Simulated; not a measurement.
# EuRh₂P₂: which moments are parallel?

EuRh₂P₂ (space group I4/mmm, No. 139). Collinear spins, LDA+U. Red arrows stand for moments up, blue ones for moments down; the arrows' direction in space is only a way to draw them. Other atoms are drawn small. Thin lines mark a cell that repeats in the calculation.

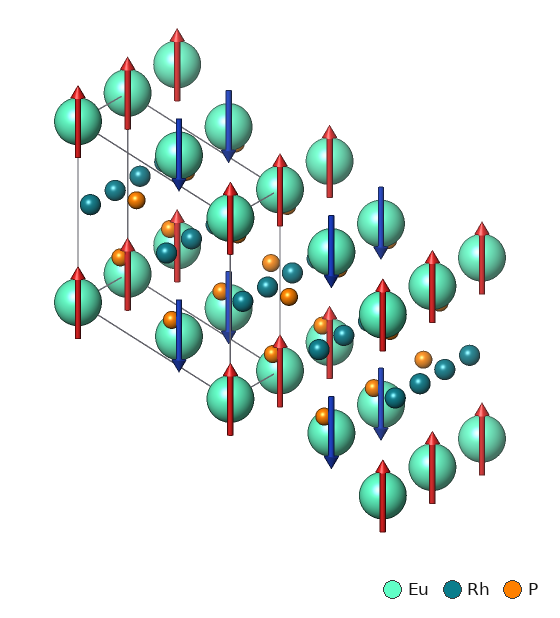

The Eu atoms carry 6.82 μB each, as the program attributes them to the atoms. Counted once each, as many moments point up as down, so the order is antiferromagnetic; the picture shows some atoms more than once. Seen from any one Eu atom, all four Eu at 4.02 Å are antiparallel; all four Eu at 5.69 Å are parallel; of the 8 Eu at 5.71 Å, 4 are parallel and 4 antiparallel. Whether this order is the lowest in energy takes runs of other orders to tell.

Measured cost: 1.8 min on 4 threads of Arm Neoverse V1, shared host (SCF, LDA+U, spin-polarised, EuP2Rh2, 10 atoms, k-mesh 14×14×7, cutoff 420 eV).
